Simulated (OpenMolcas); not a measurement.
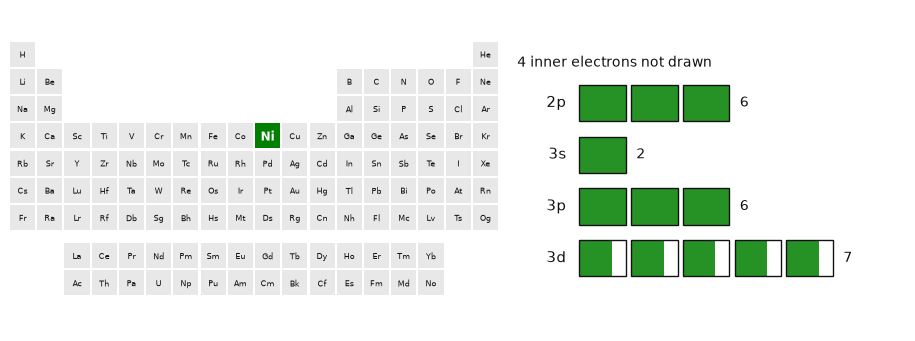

*Left, the place of nickel in the periodic table; right, the outer shells of the leading configuration of the lowest level: a box for each of the 2l + 1 orbitals, shaded by the share of the shell that is filled, with the electron count at the right.*

## Multiconfigurational calculation for Ni³⁺ (part 1 of 2)

Ni³⁺, among 6 point charges of −2 e at 1.89 Å, tetragonal octahedron (D4h), axial distortion 1.1, whose field is part of the energies. Computed at this level: state-averaged CASSCF, active space 7 electrons in the shell 3d, basis ANO-RCC-VDZP, DKH2 scalar Hamiltonian, spin-orbit coupling by RASSI with atomic mean-field integrals (OpenMolcas).

### Input file
```
&GATEWAY
Coord
1

Ni 0.0 0.0 0.0
Basis=ANO-RCC-VDZP
Group=XYZ
NoMove
AngMom=0.0 0.0 0.0
AMFI
XField
3 Angstrom 0
1.890000 0.000000 0.000000 -2.000000
0.000000 1.890000 0.000000 -2.000000
0.000000 0.000000 2.079000 -2.000000
&SEWARD
&RASSCF
FileOrb=start.orb
Symmetry=1
Spin=4
nActEl=7 0 0
Inactive=3 6
Ras2=5 0
CIRoot=10 10 1
SDav=10
CIMx=300
Iter=120 100
PrWF=0.3
OrbListing=Nothing
MaxOrb=0
>>> COPY $Project.JobIph JOB001
&RASSCF
FileOrb=start.orb
Symmetry=1
Spin=2
nActEl=7 0 0
Inactive=3 6
Ras2=5 0
CIRoot=40 40 1
SDav=40
CIMx=300
Iter=120 100
PrWF=0.3
OrbListing=Nothing
MaxOrb=0
>>> COPY $Project.JobIph JOB002
&RASSI
NrOfJobIphs=2 10 40
1 2 3 4 5 6 7 8 9 10
1 2 3 4 5 6 7 8 9 10 11 12 13 14 15 16 17 18 19 20 21 22 23 24 25 26 27
28 29 30 31 32 33 34 35 36 37 38 39 40
IphNames
JOB001
JOB002
EJob
SpinOrbit
DIPRint=1.0
SOCoupling=1000.0
Subsets=2
Property=9
'ANGMOM' 1 'ANGMOM' 2 'ANGMOM' 3 'MLTPL  1' 1 'MLTPL  1' 2 'MLTPL  1' 3
'AMFI' 1 'AMFI' 2 'AMFI' 3
SOProperty=3
'ANGMOM' 1 'ANGMOM' 2 'ANGMOM' 3
```

The file start.orb holds starting orbitals from an earlier step. A driver script formed the levels outside the program, from RASSI's spin-orbit matrix and the active-space energies, averaged over the components of each term or state.

Hardware: 1 thread of Intel Xeon (Sapphire Rapids), 16 GiB of memory available, shared host.

Run as:
```bash
OMP_NUM_THREADS=1 MOLCAS_MEM=1689 MOLCAS_PROJECT=a pymolcas a.inp > a.log  # once for each step of the input, in one work folder
```

### Log (extracts)
```
--- SEWARD ---
Basis set label: NI.ANO-RCC...5S4P2D1F.

      Electronic valence basis set:
      ------------------
      Associated Effective Charge  28.000000 au
      Associated Actual Charge     28.000000 au
      Nuclear Model: Point charge

      Shell  nPrim  nBasis  Cartesian Spherical Contaminant
         s      21       5        X
         p      15       4        X
         d      10       2                 X
         f       6       1                 X
                  Relativistic Douglas-Kroll-Hess integrals:
                    - DKH order of Hamiltonian: 2
                    - DKH order of Properties : 0
                  Atomic mean-field integrals
--- RASSCF ---
Wave function specifications:
      -----------------------------

      Number of closed shell electrons          18
      Number of electrons in active shells       7
      Max number of holes in RAS1 space          0
      Max nr of electrons in RAS3 space          0
      Number of inactive orbitals                9
      Number of active orbitals                  5
      Number of secondary orbitals              20
      Spin quantum number                      1.5
      State symmetry                             1
Orbital specifications:
      -----------------------

      Symmetry species                           1   2
                                                ag  au
      Frozen orbitals                            0   0
      Inactive orbitals                          3   6
      Active orbitals                            5   0
      RAS1 orbitals                              0   0
      RAS2 orbitals                              5   0
      RAS3 orbitals                              0   0
      Secondary orbitals                         7  13
      Deleted orbitals                           0   0
      Number of basis functions                 15  19
      Number of CSFs                            10
      Number of root(s) required                10
      Iter CI   SX   CI       RASSCF       Energy    max ROT     max BLB   max BLB  Level Ln srch  Step   QN
          iter iter root      energy       change     param      element    value   shift minimum  type update
 Nr of preliminary CI iterations:   1
      Total energies have been shifted. Add                -1000.00 au
        1   1    7    0  -526.31003463    0.00E+00  -1.68E-01*   8  15 1  6.78E-01*  0.00   0.00    SX    NO
        2   1    7    0  -526.61491310   -3.05E-01*  6.97E-02    6  12 2  4.32E-01*  0.42   0.00    SX    NO
        3   1    7    0  -526.67924421   -6.43E-02* -4.18E-02    4  10 2 -1.72E-01*  0.13   0.00    SX    NO
        4   1    6    0  -526.69112076   -1.19E-02*  2.78E-02    6  12 2  1.21E-01*  0.29   0.00    SX    NO
        5   1    6    0  -526.69738713   -6.27E-03* -1.03E-02    5  11 2 -7.58E-02*  0.18   0.62    QN   YES
        6   1    6    0  -526.70122393   -3.84E-03* -4.62E-04    4  10 2 -2.09E-03*  0.22   1.02    QN   YES
        7   1    5    0  -526.70122587   -1.94E-06* -1.87E-04    5  11 2 -1.57E-04*  0.22   1.10    QN   YES
        8   1    5    0  -526.70122593   -6.61E-08*  5.89E-05    6   9 1 -4.32E-05   0.22   1.25    QN   YES
        9   1    4    0  -526.70122594   -4.65E-09   3.81E-06    6  12 2  1.31E-05   0.22   1.07    QN   YES
      Convergence after  9 iterations
       10   1    4    0  -526.70122594   -7.41E-11   3.81E-06    6  12 2  1.68E-06   0.22   1.07    QN   YES
      Natural orbitals and occupation numbers for root  1
      sym 1:   1.000000   1.888836   1.111164   1.888836   1.111164
      Natural orbitals and occupation numbers for root  2
      sym 1:   1.000000   1.008763   1.991237   1.991237   1.008763
      Natural orbitals and occupation numbers for root  3
      sym 1:   1.000000   1.991237   1.008763   1.008763   1.991237
::    RASSCF root number  1 Total energy:  -1526.74401122
::    RASSCF root number  2 Total energy:  -1526.74002412
::    RASSCF root number  3 Total energy:  -1526.74002412
::    RASSCF root number  4 Total energy:  -1526.72877687
::    RASSCF root number  5 Total energy:  -1526.72555374
::    RASSCF root number  6 Total energy:  -1526.72555374
::    RASSCF root number  7 Total energy:  -1526.70952012
::    RASSCF root number  8 Total energy:  -1526.63842290
::    RASSCF root number  9 Total energy:  -1526.63842290
::    RASSCF root number 10 Total energy:  -1526.62194964
--- RASSCF ---
Wave function specifications:
      -----------------------------

      Number of closed shell electrons          18
      Number of electrons in active shells       7
      Max number of holes in RAS1 space          0
      Max nr of electrons in RAS3 space          0
      Number of inactive orbitals                9
      Number of active orbitals                  5
      Number of secondary orbitals              20
      Spin quantum number                      0.5
      State symmetry                             1
Orbital specifications:
      -----------------------

      Symmetry species                           1   2
                                                ag  au
      Frozen orbitals                            0   0
      Inactive orbitals                          3   6
      Active orbitals                            5   0
      RAS1 orbitals                              0   0
      RAS2 orbitals                              5   0
      RAS3 orbitals                              0   0
      Secondary orbitals                         7  13
      Deleted orbitals                           0   0
      Number of basis functions                 15  19
      Number of CSFs                            40
      Number of root(s) required                40
      Iter CI   SX   CI       RASSCF       Energy    max ROT     max BLB   max BLB  Level Ln srch  Step   QN
          iter iter root      energy       change     param      element    value   shift minimum  type update
 Nr of preliminary CI iterations:   1
      Total energies have been shifted. Add                -1000.00 au
        1   1    5    0  -526.56190617    0.00E+00  -4.06E-03    8  15 1 -1.29E-02*  0.22   0.00    SX    NO
        2   1    6    0  -526.56219140   -2.85E-04*  1.86E-03    6  10 2 -1.52E-02*  0.20   0.00    SX    NO
        3   1    6    0  -526.56225157   -6.02E-05* -1.41E-03    4  12 2  7.43E-03*  0.21   0.00    SX    NO
        4   1    5    0  -526.56227670   -2.51E-05*  9.15E-04    5  11 2 -5.50E-03*  0.20   0.00    SX    NO
        5   1    6    0  -526.56228776   -1.11E-05* -3.67E-04    6  10 2  3.59E-03*  0.21   0.60    LS   YES
        6   1    5    0  -526.56229686   -9.10E-06*  1.53E-05    5  11 2 -5.47E-05   0.21   1.00    QN   YES
        7   1    4    0  -526.56229686   -3.31E-09  -7.95E-06    5  11 2 -1.25E-05   0.21   1.31    QN   YES
      Convergence after  7 iterations
        8   1    4    0  -526.56229686   -2.41E-10  -7.95E-06    4  12 2  1.51E-06   0.21   1.31    QN   YES
      Natural orbitals and occupation numbers for root  1
      sym 1:   0.377662   1.842889   1.097491   1.842889   1.839068
      Natural orbitals and occupation numbers for root  2
      sym 1:   1.078125   1.764626   1.157295   1.764626   1.235329
      Natural orbitals and occupation numbers for root  3
      sym 1:   0.568464   1.798074   1.153406   1.798074   1.681982
::    RASSCF root number  1 Total energy:  -1526.64834415
::    RASSCF root number  2 Total energy:  -1526.64071701
::    RASSCF root number  3 Total energy:  -1526.64000101
::    RASSCF root number  4 Total energy:  -1526.63868694
::    RASSCF root number  5 Total energy:  -1526.63868694
::    RASSCF root number  6 Total energy:  -1526.63601629
::    RASSCF root number  7 Total energy:  -1526.63481472
::    RASSCF root number  8 Total energy:  -1526.63481472
::    RASSCF root number  9 Total energy:  -1526.63081365
::    RASSCF root number 10 Total energy:  -1526.61310964
::    RASSCF root number 11 Total energy:  -1526.61310964
::    RASSCF root number 12 Total energy:  -1526.60938612
::    RASSCF root number 13 Total energy:  -1526.60413760
::    RASSCF root number 14 Total energy:  -1526.60321918
::    RASSCF root number 15 Total energy:  -1526.60321918
::    RASSCF root number 16 Total energy:  -1526.60015846
::    RASSCF root number 17 Total energy:  -1526.59909803
::    RASSCF root number 18 Total energy:  -1526.59909803
::    RASSCF root number 19 Total energy:  -1526.59768001
::    RASSCF root number 20 Total energy:  -1526.59724757
::    RASSCF root number 21 Total energy:  -1526.59200151
::    RASSCF root number 22 Total energy:  -1526.59200151
::    RASSCF root number 23 Total energy:  -1526.58945430
::    RASSCF root number 24 Total energy:  -1526.58629397
::    RASSCF root number 25 Total energy:  -1526.58617552
::    RASSCF root number 26 Total energy:  -1526.58387781
::    RASSCF root number 27 Total energy:  -1526.58387781
::    RASSCF root number 28 Total energy:  -1526.58281542
::    RASSCF root number 29 Total energy:  -1526.50886666
::    RASSCF root number 30 Total energy:  -1526.50886666
```

(Continued in part 2.) Outcome of the run: converged.

Timing: the OpenMolcas run behind this took 11 s of wall time on one thread of Intel Xeon Platinum 8488C (Sapphire Rapids). The machine was shared, so the time is rough.
